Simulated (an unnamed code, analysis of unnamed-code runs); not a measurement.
**Migration in Li3As (P6_3/mmc): H_i hop between interstitial places, charge 0**

How high is the barrier when H changes place in Li3As (P6_3/mmc)? The case: H_i hop between interstitial places, charge 0, in a cell of 32 host atoms with 1 H put in.

Main program and level: unnamed code; plane-wave PAW DFT, PBEsol; nudged elastic band between two relaxed defect structures.

## 1. Starting point

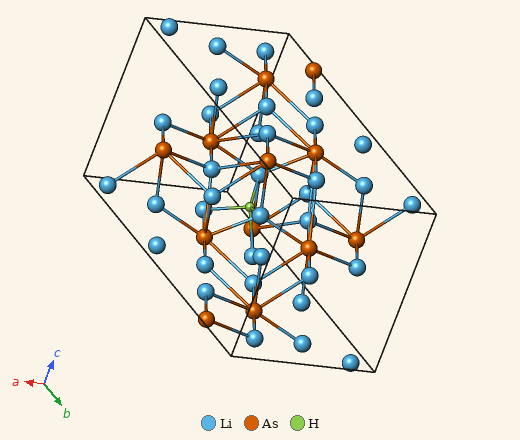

The starting structure, seen from a free direction (lithium blue, arsenic orange, hydrogen green). Bonds to atoms that aren't drawn are left out. Some periodic images of atoms are drawn too.

The cell holds 33 atoms: 24 Li, 8 As and 1 H. Cell: a = 10.769 Å, b = 10.769 Å, c = 8.859 Å, α = 128.8°, β = 128.8°, γ = 88.3°. It derives from Li3As (space group P6_3/mmc). Nearest the centre at fractional (0.500, 0.500, 1.000): H33 at 0.68 Å, Li4 at 1.93 Å, Li5 at 1.93 Å, Li13 at 2.58 Å, Li15 at 2.58 Å, Li16 at 2.58 Å, Li21 at 2.58 Å, Li22 at 2.58 Å.

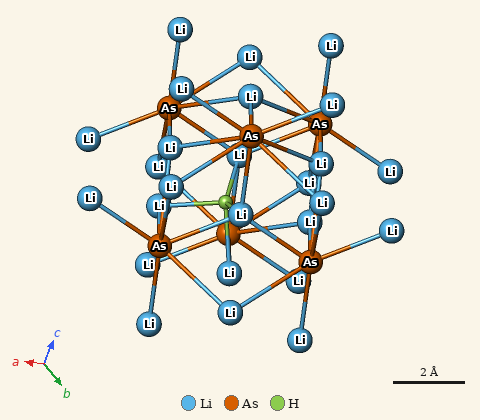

The atoms within 5 Å of the centre.

The cell's shortest repeat is 8.7 Å.

## 2. Relaxation of the start point, charge 0

The ends come first: from an unrelaxed start the top is counted from too high an energy, and the barrier comes out too low. Small random displacements break the symmetry of the ideal sites, so that the defect can distort if it gains by it. The cell holds an odd number of electrons, so the run is spin-polarised with the moment held at 1 μB.

Contents of q0_M1.start/input.yaml:

```yaml
crystal:
  lattice:
    - [-6.49354879, 3.7490522, 7.72919094]
    - [6.49354879, -3.7490522, 7.72919094]
    - [2.1645163, 3.74905214, -7.72919094]
  atoms:
    - { symbol: Li, position: [0.125, 0.125, 0.0] }
    - { symbol: Li, position: [0.125, 0.625, 0.5] }
    - { symbol: Li, position: [0.625, 0.125, 0.5] }
    - { symbol: Li, position: [0.625, 0.625, 0.0] }
    - { symbol: Li, position: [0.375, 0.375, 0.0] }
    - { symbol: Li, position: [0.375, 0.875, 0.5] }
    - { symbol: Li, position: [0.875, 0.375, 0.5] }
    - { symbol: Li, position: [0.875, 0.875, 0.0] }
    - { symbol: Li, position: [0.1256507, 0.45898404, 0.0] }
    - { symbol: Li, position: [0.1256507, 0.95898404, 0.5] }
    - { symbol: Li, position: [0.6256507, 0.45898404, 0.5] }
    - { symbol: Li, position: [0.6256507, 0.95898404, 0.0] }
    - { symbol: Li, position: [0.20898404, 0.3756507, 0.5] }
    - { symbol: Li, position: [0.20898404, 0.8756507, 0.0] }
    - { symbol: Li, position: [0.70898404, 0.3756507, 0.0] }
    - { symbol: Li, position: [0.70898404, 0.8756507, 0.5] }
    - { symbol: Li, position: [0.3743493, 0.04101596, 0.0] }
    - { symbol: Li, position: [0.3743493, 0.54101596, 0.5] }
    - { symbol: Li, position: [0.8743493, 0.04101596, 0.5] }
    - { symbol: Li, position: [0.8743493, 0.54101596, 0.0] }
    - { symbol: Li, position: [0.29101596, 0.1243493, 0.5] }
    - { symbol: Li, position: [0.29101596, 0.6243493, 0.0] }
    - { symbol: Li, position: [0.79101596, 0.1243493, 0.0] }
    - { symbol: Li, position: [0.79101596, 0.6243493, 0.5] }
    - { symbol: As, position: [0.45833333, 0.29166667, 0.5] }
    - { symbol: As, position: [0.45833333, 0.79166667, 0.0] }
    - { symbol: As, position: [0.95833333, 0.29166667, 0.0] }
    - { symbol: As, position: [0.95833333, 0.79166667, 0.5] }
    - { symbol: As, position: [0.04166667, 0.20833333, 0.5] }
    - { symbol: As, position: [0.04166667, 0.70833333, 0.0] }
    - { symbol: As, position: [0.54166667, 0.20833333, 0.0] }
    - { symbol: As, position: [0.54166667, 0.70833333, 0.5] }
    - { symbol: H, position: [0.421245, 0.421245, 0.842491] }
basis:
  ecutwfc: 420
  xc_grid: 2
hamiltonian:
  xc: pbesol
kpoints:
  mp_grid: { grid: [1, 1, 1], shift: [0.25, 0.25, 0.25] }
magnetization:
  spin_polarized: true
  initial_magnetization: 1
  spin_locking: { lock_magnetization: hard }
scf:
  occupations: { method: fixed }
  max_iter: 100
output:
  forces: true
relax:
  f_tol: 0.015
  max_steps: 70
  random_displacement: { amplitude: 0.03, seed: 6157 }
```

Launch:

```
$ dft run input.yaml --threads 4 --pin off --max-ram 7536MiB --backend cpu --events-out ev --progress --plain --runs-dir out
```

Numbers of over 12 decimals in the logs are rounded to 6 here.

Output:

```text
[... repeated set-up lines and file paths are left out, and long positions are rounded to six places ...]
The last accepted step is kept in <dir> (removed where the run ends without a failure and the disk answers)
Engine: dft, aarch64-unknown-linux-gnu
Pseudopotentials: kind: paw
Pseudopotential: Li, paw, valence charge 3, recommended cutoff 420 eV (normal), Li.paw
Pseudopotential: As, paw, valence charge 15, recommended cutoff 420 eV (normal), As.paw
Pseudopotential: H, paw, valence charge 1, recommended cutoff 420 eV (normal), H.paw
Functional definition: PBEsol
  exchange = pbesol_x
  correlation = pbesol_c
Crystal: 33 atoms, lattice volume = 501.772 Å³
Basis set: ecut = 420 eV, 9799 PW (Γ), exchange–correlation on 144×144×120 points (8 copies of the dense FFT grid, shifted against one another)
Bands: 130, of which v1, the nominal top of the filled ones, is band 97 counted from 1 (96 counted from 0)
Symmetry: 1 space group operations
k-points: 1
Non-local potential: Li, projectors of the file, l = 0: 3, l = 1: 2, l = 2: 1
Non-local potential: As, projectors of the file, l = 0: 2, l = 1: 2, l = 2: 3, l = 3: 1
Non-local potential: H, projectors of the file, l = 0: 2, l = 1: 1
PAW form: soft (Blöchl's): semilocal exchange-correlation on the pseudo side does not see the compensation charge
PAW frozen core: As, regenerated for the run's functional, and the local potential with it (the file was generated under x = pbe(κ = 0.804, μ = 0.219515), c = pbe(β = 0.066725))
PAW one-centre angular grid: Li, 110 points (default); XC on 64 Gauss nodes
PAW one-centre angular grid: As, 590 points (default); XC on 64 Gauss nodes
PAW one-centre angular grid: H, 110 points (default); XC on 64 Gauss nodes
Initial density: superposition of atomic densities (chi_scale 0.1, normalization cell, long waves kept (reshape's long-wave potential 0.03 eV rms))
Starting moments: Σ|m| = 1 μB on 33 of 33 sites
Initial wavefunctions: pseudopotential atomic-orbital guess
Functional: x = pbesol(κ = 0.804, μ = 0.123457), c = pbesol(β = 0.046)
iter 1 solved again at ethr=1.61e-3 eV; its pass at ethr=3.10e-3 eV (dr2=3.11e0 eV) is discarded
SCF iter   1: F=—  HF=-43415.144599 eV  |F-HF|=—  |Δ(HF+E_count)|=         —  Δρ=1.47e-2 (↑1.30e-2 ↓1.47e-2)  dr2=3.11e0  dr2_m=8.79e-2  M=1.000 μB ∫|m|=1.005 μB  β_m=0.30  ethr=1.61e-3  ⟨swp⟩=1.0  Hψ=1012  notcnv=0  defer=54
preconditioner: auto → Resta (q_TF=auto, 2.327 Å⁻¹)  ε∞=3.4  [insulator: Δε(μ)=0.732 eV  Ē_g=8.712 eV  n_scr=102 (ndim 8)  ℏωp=13.4 eV  f_vac=0.000  ε∞_Penn≈3.4]
spin=Collinear: Resta preconditioning applied to the charge; magnetization (m = ρ↑ − ρ↓) channel mixes plain (no charge-response kernel on spin).
SCF iter   2: F=—  HF=-43414.732480 eV  |F-HF|=—  |Δ(HF+E_count)|=   4.12e-1  Δρ=1.09e-2 (↑9.65e-3 ↓1.09e-2)  dr2=1.84e0  dr2_m=5.00e-2  M=1.000 μB ∫|m|=1.011 μB  β_m=0.65  ethr=1.61e-3  ⟨swp⟩=1.5  Hψ=209  notcnv=0  defer=52
SCF iter   3: F=—  HF=-43414.395852 eV  |F-HF|=—  |Δ(HF+E_count)|=   3.37e-1  Δρ=1.05e-3 (↑1.01e-3 ↓1.05e-3)  dr2=3.39e-2  dr2_m=3.56e-4  M=1.000 μB ∫|m|=1.069 μB  β_m=0.66  ethr=9.52e-4  ⟨swp⟩=2.0  Hψ=295  notcnv=0  defer=63
SCF iter   4: F=—  HF=-43414.392306 eV  |F-HF|=—  |Δ(HF+E_count)|=   3.55e-3  Δρ=5.89e-4 (↑5.10e-4 ↓5.89e-4)  dr2=5.09e-3  dr2_m=1.15e-4  M=1.000 μB ∫|m|=1.078 μB  β_m=0.71  ethr=1.76e-5  ⟨swp⟩=2.0  Hψ=391  notcnv=0  defer=63
SCF iter   5: F=—  HF=-43414.393204 eV  |F-HF|=—  |Δ(HF+E_count)|=   8.98e-4  Δρ=1.96e-4 (↑1.76e-4 ↓1.96e-4)  dr2=6.70e-4  dr2_m=8.87e-6  M=1.000 μB ∫|m|=1.079 μB  β_m=0.81  ethr=2.64e-6  ⟨swp⟩=2.0  Hψ=383  notcnv=0  defer=63
SCF iter   6: F=—  HF=-43414.393476 eV  |F-HF|=—  |Δ(HF+E_count)|=   2.72e-4  Δρ=3.76e-5 (↑3.35e-5 ↓3.76e-5)  dr2=5.12e-5  dr2_m=5.90e-7  M=1.000 μB ∫|m|=1.079 μB  β_m=0.83  ethr=3.47e-7  ⟨swp⟩=2.0  Hψ=353  notcnv=0  defer=63
SCF iter   7: F=—  HF=-43414.393486 eV  |F-HF|=—  |Δ(HF+E_count)|=   1.02e-5  Δρ=1.29e-5 (↑1.29e-5 ↓1.29e-5)  dr2=4.07e-6  dr2_m=1.19e-7  M=1.000 μB ∫|m|=1.078 μB  β_m=0.89  ethr=2.91e-9  ⟨swp⟩=2.0  Hψ=787  notcnv=0
SCF iter   8: F=-43414.393487 eV  HF=-43414.393487 eV  |F-HF|=7.58e-7  |Δ(HF+E_count)|=   1.46e-6  Δρ=3.71e-6 (↑3.71e-6 ↓3.68e-6)  dr2=4.95e-7  dr2_m=6.82e-9  M=1.000 μB ∫|m|=1.078 μB  ethr=2.11e-9  ⟨swp⟩=3.0  Hψ=606  notcnv=0
SCF 1 converged in 8 iterations: F = -43414.393487 eV  dr2 = 4.95e-7
  greatest PAW one-centre occupation: 1.000 electrons in one spin orbital (limit 2), on the Li atom at site 3 (counted from 0), in its partial waves of l = 0
relax step   1: F+E_penalty+E_count = -43414.39348670 eV  Δ(F+E_penalty+E_count) = +0.000e0 eV  max|allowed force component| = 3.704e-1 eV/Å  Δτ_max = 0.0000 Å  (8 SCF iters, dr2 threshold 5.63e-6 eV, accepted)
[... the SCF cycles and remarks between the steps are left out from here to the last step ...]
relax step   2: F+E_penalty+E_count = -43414.53904442 eV  Δ(F+E_penalty+E_count) = -1.456e-1 eV  max|allowed force component| = 2.606e-1 eV/Å  Δτ_max = 0.1932 Å  (7 SCF iters, dr2 threshold 8.57e-6 eV, accepted)
relax step   3: F+E_penalty+E_count = -43414.61383600 eV  Δ(F+E_penalty+E_count) = -7.479e-2 eV  max|allowed force component| = 1.000e-1 eV/Å  Δτ_max = 0.1393 Å  (7 SCF iters, dr2 threshold 4.25e-6 eV, accepted)
relax step   4: F+E_penalty+E_count = -43414.62989053 eV  Δ(F+E_penalty+E_count) = -1.605e-2 eV  max|allowed force component| = 4.688e-2 eV/Å  Δτ_max = 0.0506 Å  (7 SCF iters, dr2 threshold 1.47e-6 eV, accepted)
relax step   5: F+E_penalty+E_count = -43414.64059837 eV  Δ(F+E_penalty+E_count) = -1.071e-2 eV  max|allowed force component| = 4.870e-2 eV/Å  Δτ_max = 0.1186 Å  (7 SCF iters, dr2 threshold 3.24e-7 eV, accepted)
relax step   6: F+E_penalty+E_count = -43414.65547277 eV  Δ(F+E_penalty+E_count) = -1.487e-2 eV  max|allowed force component| = 3.024e-2 eV/Å  Δτ_max = 0.1958 Å  (8 SCF iters, dr2 threshold 5.21e-7 eV, accepted)
relax step   7: F+E_penalty+E_count = -43414.66063566 eV  Δ(F+E_penalty+E_count) = -5.163e-3 eV  max|allowed force component| = 3.754e-2 eV/Å  Δτ_max = 0.0641 Å  (7 SCF iters, dr2 threshold 3.53e-7 eV, accepted)
relax step   8: F+E_penalty+E_count = -43414.62876729 eV  Δ(F+E_penalty+E_count) = +3.187e-2 eV  max|allowed force component| = 1.706e-1 eV/Å  Δτ_max = 0.0951 Å  (7 SCF iters, dr2 threshold 5.44e-7 eV, rejected (line search))
relax step   9: F+E_penalty+E_count = -43414.66468294 eV  Δ(F+E_penalty+E_count) = -4.047e-3 eV  max|allowed force component| = 1.614e-2 eV/Å  Δτ_max = 0.0464 Å  (7 SCF iters, accepted)
relax step  10: F+E_penalty+E_count = -43414.66483628 eV  Δ(F+E_penalty+E_count) = -1.533e-4 eV  max|allowed force component| = 1.614e-2 eV/Å  Δτ_max = 0.0238 Å  (7 SCF iters, accepted)
SCF iter   1: F=—  HF=-43414.665401 eV  |F-HF|=—  |Δ(HF+E_count)|=         —  Δρ=3.52e-4 (↑2.60e-4 ↓3.52e-4)  dr2=1.09e-3  dr2_m=3.10e-5  M=1.000 μB ∫|m|=1.072 μB  β_m=0.30  ethr=4.69e-6  ⟨swp⟩=3.0  Hψ=413  notcnv=0  defer=63
SCF iter   2: F=—  HF=-43414.665326 eV  |F-HF|=—  |Δ(HF+E_count)|=   7.49e-5  Δρ=2.51e-4 (↑1.84e-4 ↓2.51e-4)  dr2=4.99e-4  dr2_m=1.67e-5  M=1.000 μB ∫|m|=1.072 μB  β_m=0.63  ethr=5.66e-7  ⟨swp⟩=1.0  Hψ=276  notcnv=0  defer=61
SCF iter   3: F=—  HF=-43414.665294 eV  |F-HF|=—  |Δ(HF+E_count)|=   3.22e-5  Δρ=2.51e-5 (↑2.00e-5 ↓2.51e-5)  dr2=8.87e-6  dr2_m=2.19e-7  M=1.000 μB ∫|m|=1.072 μB  β_m=0.74  ethr=2.58e-7  ⟨swp⟩=2.0  Hψ=319  notcnv=0  defer=52
SCF iter   4: F=—  HF=-43414.665311 eV  |F-HF|=—  |Δ(HF+E_count)|=   1.73e-5  Δρ=4.89e-6 (↑4.74e-6 ↓4.89e-6)  dr2=5.62e-7  dr2_m=2.59e-9  M=1.000 μB ∫|m|=1.072 μB  β_m=0.75  ethr=4.60e-9  ⟨swp⟩=2.0  Hψ=359  notcnv=0  defer=52
iter 5 did not close the SCF: its close was put off for a magnetic moment that had not settled (scf_convergence_deferred on its scf_iter line)
SCF iter   5: F=-43414.665311 eV  HF=-43414.665311 eV  |F-HF|=4.61e-8  |Δ(HF+E_count)|=   5.01e-8  Δρ=2.35e-6 (↑2.01e-6 ↓2.35e-6)  dr2=8.70e-8  dr2_m=9.29e-10  M=1.000 μB ∫|m|=1.072 μB  β_m=0.74  ethr=5.18e-11  ⟨swp⟩=4.0  Hψ=726  notcnv=0
SCF iter   6: F=-43414.665311 eV  HF=-43414.665311 eV  |F-HF|=6.04e-10  |Δ(HF+E_count)|=   2.61e-9  Δρ=6.87e-7 (↑5.75e-7 ↓6.87e-7)  dr2=8.29e-9  dr2_m=1.18e-10  M=1.000 μB ∫|m|=1.072 μB  ethr=4.51e-11  ⟨swp⟩=1.5  Hψ=622  notcnv=0
SCF 11 converged in 6 iterations: F = -43414.665311 eV  dr2 = 8.29e-9
relax step  11: F+E_penalty+E_count = -43414.66531139 eV  Δ(F+E_penalty+E_count) = -4.751e-4 eV  max|allowed force component| = 1.338e-2 eV/Å  Δτ_max = 0.0160 Å  (6 SCF iters, accepted)
SCF converged after 6 iterations
Stability checked in part: among states of this total moment the steps that led to this state did not find it unstable. No probe was made; neither looks for a lower state of another moment (fixed_total_moment; see scf.lower_state_search)
Magnetization: 1.0000 μB (97.0000 up, 96.0000 down)
Absolute magnetization: 1.0692 μB (∫|ρ↑−ρ↓|, with the PAW one-centre terms)
Spin contamination: 0.0021 ħ² per cell (⟨S²⟩ above its minimum at these occupations)
Per-site moments (μB) at R_I (Å): [(0.00225479, 1.019417), (0.00177349, 1.020639), (0.00142997, 1.018509), [... 30 left out ...]
Free energy (F): -43414.665311 eV
Harris-Foulkes:  -43414.665311 eV  (|F-HF|=6.04e-10)
Internal energy: -43414.665311 eV  (E = F + TS)
E sigma→0 (E₀):  -43414.665311 eV
Fermi energy:    4.211392 (↑ 4.211392, ↓ 3.817319) eV
--- Per-component energies (eV) ---
  E_band       = -4274.626020
  E_kinetic    = 1379.536746
  E_local      = -19876.725994  (includes V_loc(G=0)·N_el)
  E_nonlocal   = -6137.269042
  E_hartree    = 9893.598725
  E_xc         = -900.839016
  E_vxc        = -986.839927  (∫ρ·V_xc dr)
  E_paw        = -14819.801557  (= ΣΔE_a)
  E_vpaw       = 1559.475133  (= ΣTr[D̂ρ^β])
  E_aug_tail   = -0.000665  (compensation charges beyond the density's cutoff)
  E_ewald      = -12960.895938
  E_core_change = 7.731429  (= ΣΔE_core)
  E_smearing   = -0.000000  (= −TS)
  E_closure    = 0.000000  (closes the sum)
  Σ components = -43414.665311   (vs F -43414.665311, Δ=0.00e0)
--- Forces (eV/Å), atoms counted from 1 ---
  atom   1  Li    -0.00095775     0.00506730    -0.00256264
  atom   2  Li    -0.00033678    -0.00335707    -0.00041188
  atom   3  Li     0.00544807     0.00677024     0.00303443
  atom   4  Li     0.00007130     0.00344885     0.00059376
  atom   5  Li     0.00466373    -0.00370320    -0.00437751
  atom   6  Li     0.01064664    -0.00622711     0.00118197
  atom   7  Li     0.00546312    -0.00766426     0.00046652
  atom   8  Li    -0.00059068     0.00030198     0.00082350
  atom   9  Li    -0.00243851     0.00053565     0.00115851
  atom  10  Li    -0.00320893    -0.00249107     0.00143580
  atom  11  Li    -0.00149767     0.00438077    -0.00226063
  atom  12  Li     0.00119382     0.00272303    -0.00234120
  atom  13  Li    -0.00288847    -0.00418204     0.00161706
  atom  14  Li    -0.00106580    -0.00105129     0.00072299
  atom  15  Li    -0.00153241     0.00236772     0.00468887
  atom  16  Li    -0.00097372    -0.00062699    -0.00162833
  atom  17  Li    -0.00243065     0.00257219    -0.00002406
  atom  18  Li     0.00042694     0.00023494    -0.00102701
  atom  19  Li     0.00037673    -0.00279367     0.00059006
  atom  20  Li     0.00008007     0.00025941     0.00382787
  atom  21  Li     0.00023404    -0.00059127    -0.00620586
  atom  22  Li     0.01337702     0.00263704     0.00069844
  atom  23  Li    -0.00013774     0.00191280    -0.00073979
  atom  24  Li     0.00113809     0.00077715    -0.00021938
  atom  25  As    -0.00368353     0.00011403    -0.00054440
  atom  26  As     0.00535448    -0.00249238     0.00884652
  atom  27  As     0.00112149    -0.00095829     0.00079234
  atom  28  As    -0.00400101    -0.00528843    -0.00404869
  atom  29  As    -0.00702144    -0.00340365    -0.00686815
  atom  30  As    -0.00035335     0.00848546     0.00430570
  atom  31  As    -0.01269269    -0.00000051     0.00199422
  atom  32  As    -0.00497992     0.00013341    -0.00478974
  atom  33  H      0.00115263     0.00211859     0.00127628
  max |Σ_I F_I| component: 4.29e-5 eV/Å
--- Relaxed structure (11 steps of the walk, 10 accepted, 0 SCFs on fresh bases) ---
  F+E_penalty+E_count = -43414.66531139 eV   max|allowed force component| = 1.338e-2 eV/Å
  atoms:
    - { symbol: Li, position: [0.130193, 0.118812, -0.000115] }
    - { symbol: Li, position: [0.137810, 0.628103, 0.499678] }
    - { symbol: Li, position: [0.641222, 0.130098, 0.504456] }
    - { symbol: Li, position: [0.597248, 0.591580, -0.006141] }
    - { symbol: Li, position: [0.374810, 0.379620, 0.003650] }
    - { symbol: Li, position: [0.383534, 0.891419, 0.496518] }
    - { symbol: Li, position: [0.877913, 0.385837, 0.503180] }
    - { symbol: Li, position: [0.869604, 0.872643, -0.000318] }
    - { symbol: Li, position: [0.124399, 0.466273, 0.009030] }
    - { symbol: Li, position: [0.135934, 0.954918, 0.503408] }
    - { symbol: Li, position: [0.628644, 0.456640, 0.496235] }
    - { symbol: Li, position: [0.606817, 0.954418, -0.023885] }
    - { symbol: Li, position: [0.207691, 0.377484, 0.497233] }
    - { symbol: Li, position: [0.214666, 0.872389, 0.006019] }
    - { symbol: Li, position: [0.719863, 0.368688, 0.004829] }
    - { symbol: Li, position: [0.713702, 0.883659, 0.512482] }
    - { symbol: Li, position: [0.373703, 0.041201, 0.001866] }
    - { symbol: Li, position: [0.392377, 0.543574, 0.517993] }
    - { symbol: Li, position: [0.872876, 0.022952, 0.483747] }
    - { symbol: Li, position: [0.861609, 0.549240, -0.002431] }
    - { symbol: Li, position: [0.300402, 0.151023, 0.526762] }
    - { symbol: Li, position: [0.305200, 0.615123, -0.002056] }
    - { symbol: Li, position: [0.796706, 0.121087, 0.003316] }
    - { symbol: Li, position: [0.791375, 0.629109, 0.501125] }
    - { symbol: As, position: [0.462691, 0.290747, 0.498318] }
    - { symbol: As, position: [0.463376, 0.796589, 0.002100] }
    - { symbol: As, position: [0.960623, 0.289252, 0.001624] }
    - { symbol: As, position: [0.958840, 0.788878, 0.497842] }
    - { symbol: As, position: [0.034072, 0.201910, 0.492288] }
    - { symbol: As, position: [0.041926, 0.707007, -0.000159] }
    - { symbol: As, position: [0.542750, 0.206760, 4.94998834318916e-5] }
    - { symbol: As, position: [0.543658, 0.710543, 0.503801] }
    - { symbol: H, position: [0.364393, 0.423951, 0.824885] }
```

It took 68 s on 4 threads of Arm Neoverse V1, shared host; peak memory 1 GiB; 4.4 min of CPU time.

Step by step:

```tsv
step	energy less that of the first step (eV)	largest force component (eV/Å)
1	0.0000	0.3704
2	-0.1456	0.2606
3	-0.2203	0.1000
4	-0.2364	0.0469
5	-0.2471	0.0487
6	-0.2620	0.0302
7	-0.2671	0.0375
8	-0.2353	0.1706
9	-0.2712	0.0161
10	-0.2713	0.0161
11	-0.2718	0.0134
```

Relaxation step 8 was tried and not accepted.

The atoms that moved most (Å, from the sites as typed, ahead of the random displacement, the mean shift of all atoms taken out):

```tsv
atom	dx	dy	dz	length
H33	0.349	-0.292	-0.281	0.535
Li4	-0.049	-0.004	-0.424	0.427
Li6	0.044	-0.045	0.221	0.230
Li21	0.171	0.033	0.073	0.189
Li22	-0.156	0.077	0.055	0.182
Li20	0.132	-0.090	-0.015	0.160
Li3	-0.062	0.056	0.132	0.156
Li12	0.042	-0.146	0.005	0.152
```

The relaxed structure:

```xyz
33
Lattice="-6.4935 3.7491 7.7292 6.4935 -3.7491 7.7292 2.1645 3.7491 -7.7292" Properties=species:S:1:pos:R:3 pbc="T T T"
Li   -0.0742    0.0422    1.9255
Li    4.2653    0.0352    2.0578
Li   -2.2271    3.8075    2.0626
Li   -0.0501   -0.0018    9.2361
Li    0.0391   -0.0044    5.8029
Li    4.3727   -0.0426    6.0167
Li   -2.1062    3.7313    5.8786
Li    0.0190   -0.0126   13.4686
Li    2.2395   -1.2479    4.4956
Li    6.4077   -1.1831    4.5405
Li   -0.0428    2.5053    4.5529
Li    2.2055   -1.3927   12.2517
Li    2.1788    1.2276    0.6797
Li    4.2840   -2.4433    8.3555
Li   -2.2699    1.3347    8.3763
Li    2.2129    1.2841    8.3852
Li   -2.1551    1.2536    3.1924
Li    2.1030    1.3751    3.2305
Li   -4.4719    5.0000    3.1850
Li   -2.0336    1.1620   10.9235
Li    0.1702    2.5349   -0.5823
Li    2.0080   -1.1696    7.1292
Li   -4.3800    2.5454    7.0682
Li    0.0310    2.4871    7.1059
As   -0.0379    2.5128    1.9719
As    2.1683   -1.2414    9.7223
As   -4.3561    2.5231    9.6480
As   -0.0261    2.5036    9.6605
As    2.1554    1.2164   -1.9810
As    4.3184   -2.4940    5.7899
As   -2.1817    1.2598    5.7927
As    2.1742    1.2631    5.8000
H     2.1722    2.8692   -0.2824
```

Neighbours of H33 at the end:

```tsv
atom	distance (Å)
Li5	1.863
Li13	1.903
Li4	1.994
Li22	2.046
Li21	2.052
As29	2.370
As26	3.159
As25	3.177
Li16	3.229
```

Numbers from this step:

```
free energy                                                                                       : -43414.6653 eV
total moment                                                                                      : 1 μB
integral of the absolute spin density                                                             : 1.069 μB
spin contamination                                                                                : 0.002106
largest move from the ideal geometry of this structure, a common shift of the far atoms taken out : 0.5522 Å
```

The relaxation gained 0.272 eV and ended with a largest force component of 0.013 eV/Å.

(Continued in part 2 of 4.)

[Logs are printed without paths, hosts, clocks, repeated set-up lines and the standing remarks that a program may print on its own settings, such as how far it seeks lower states.]

[Hosts, paths, dates, database ids (printed as entryN), source tags and the programs' standing remarks are cut or masked in the printed files.]
